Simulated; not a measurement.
Run report: CrCoPt2, single-point calculation (part 1 of 3)

- system: CrCoPt2 (4 atoms in the cell)
- method: DFT PBE, scalar-relativistic, plane waves, PAW, spin-polarised

The structure derives from a Materials Project entry. It belongs to a series of runs on one base structure; here: as before, with the keys of group occ set back to the reference's. Figures and captions count atoms from 1; the log counts them from 0 in places.

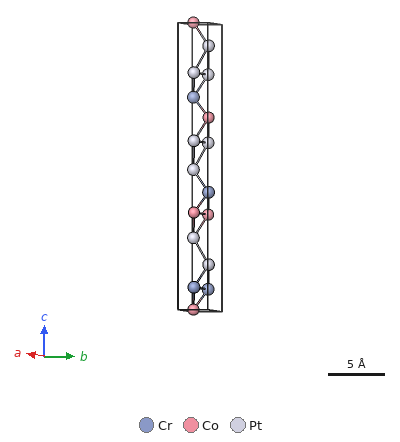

*The input geometry (ball-and-stick view of the cell 3 times as large as that of the calculation, set on its symmetry axes, seen at an oblique angle).*

Near neighbours in the crystal (not all of them lie inside the picture): Cr has 3 Co at 2.46 Å, 6 Cr at 2.70 Å and 3 Pt at 2.63 Å; Co has 6 Co at 2.70 Å, 3 Cr at 2.46 Å and 3 Pt at 2.68 Å; Pt has 3 Cr at 2.63 Å and 9 Pt at 2.70 to 2.94 Å; Pt has 3 Co at 2.68 Å and 9 Pt at 2.70 to 2.94 Å.

**Input file**
```yaml
crystal:
  lattice:
    - [1.3500330628, 0.7794419522, 8.7005764434]
    - [-1.3500330628, 0.7794419522, 8.7005764434]
    - [0.0, -1.5588839045, 8.7005764434]
  atoms:
    - { symbol: Cr, position: [0.440583, 0.370583, 0.953583], spin: -0.71 }
    - { symbol: Co, position: [1.180288, 1.110288, 1.693288], spin: 1.46 }
    - { symbol: Pt, position: [0.692709, 0.622709, 1.205709] }
    - { symbol: Pt, position: [0.93042, 0.86042, 1.44342], spin: 0.11 }
basis:
  ecutwfc: 420
kpoints:
  mp_grid: { grid: [3, 3, 3] }
hamiltonian:
  xc: pbe
scf:
  occupations: { method: gaussian, width: 0.1 }
  lower_state_search: "off"
  max_iter: 91
output:
  forces: true
  stress: true
  eigenvalues: true
  populations: true
magnetization:
  spin_polarized: true
```

Run on 1 thread of an x86-64 CPU, shared host.

Launch command:
```bash
dft run input.yaml --threads 1 --pin off --max-ram 1331MiB --backend cpu --events-out ev --progress --plain --runs-dir out
```

**The program's output**
```
basis.fft_grid_basis auto: the FFT boxes are laid along the combinations [[1, 0, -1], [0, 1, -1], [0, 0, 1]] of the cell's own vectors, 2.700, 2.700 and 8.839 Å long. The dense box has 20×20×60 points. Along the cell's own vectors, as sized, it would have 60×60×60, 9.00 times as many. Of the 6 symmetry operations that the crystal satisfies within crystal.symmetry.tolerance (time reversal apart; of a slab, those that keep its plane) the dense box along the cell's own vectors carries 6, and the one as laid loses 4 of those. basis.fft_grid_basis: typed keeps the cell's own vectors: state it where this run's energies or levels are differenced outside the engine with another run's, or held beside a run that keeps those vectors.
Engine: dft, x86_64-unknown-linux-gnu
Pseudopotentials: kind: paw
Pseudopotential: Cr, paw, valence charge 14, recommended cutoff 420 eV (normal), Cr.paw
Pseudopotential: Co, paw, valence charge 17, recommended cutoff 420 eV (normal), Co.paw
Pseudopotential: Pt, paw, valence charge 18, recommended cutoff 420 eV (normal), Pt.paw
Functional definition: PBE
  parameter kappa = 0.804
  parameter beta = 0.06672455060314922
  exchange = pbe_x(kappa = kappa, mu = beta*pi^2/3)
  correlation = pbe_c(beta = beta)
Crystal: 4 atoms, lattice volume = 54.932 Å³
Basis set: ecut = 420 eV, 1097 PW (Γ), FFT grids on a1−a3, a2−a3, a3, exchange–correlation on 40×40×120 points (8 copies of the dense FFT grid, shifted against one another)
Bands: 42, of which v1, the nominal top of the filled ones, is band 34 counted from 1 (33 counted from 0)
Symmetry: 6 space group operations
Space group: R3m (ITA 160), of the structure as read, at distance tolerance 3.8e-5 Å
Magnetic group: BNS 160.65 (UNI 1295), of the structure as read, at distance tolerance 3.8e-5 Å
k-points: 6 of 27 (time reversal used)
Non-local potential: Cr, projectors of the file, l = 0: 3, l = 1: 2, l = 2: 3, l = 3: 1
Non-local potential: Co, projectors of the file, l = 0: 3, l = 1: 2, l = 2: 3, l = 3: 1
Non-local potential: Pt, projectors of the file, l = 0: 3, l = 1: 2, l = 2: 2, l = 3: 1
PAW form: soft (Blöchl's): semilocal exchange-correlation on the pseudo side does not see the compensation charge
PAW one-centre angular grid: Cr, 590 points (default); XC on 64 Gauss nodes
PAW one-centre angular grid: Co, 590 points (default); XC on 64 Gauss nodes
PAW one-centre angular grid: Pt, 590 points (default); XC on 64 Gauss nodes
Initial density: superposition of atomic densities (chi_scale 0.1, normalization cell)
Starting moments: Σ|m| = 2.28 μB on 3 of 4 sites
Initial wavefunctions: pseudopotential atomic-orbital guess
Functional: x = pbe(κ = 0.804, μ = 0.2195149727645171), c = pbe(β = 0.06672455060314922)
```

The PBE single point behind this (4 atoms in its input) needed 4.3 s of wall time on one thread (processor not recorded). The program was a development build.
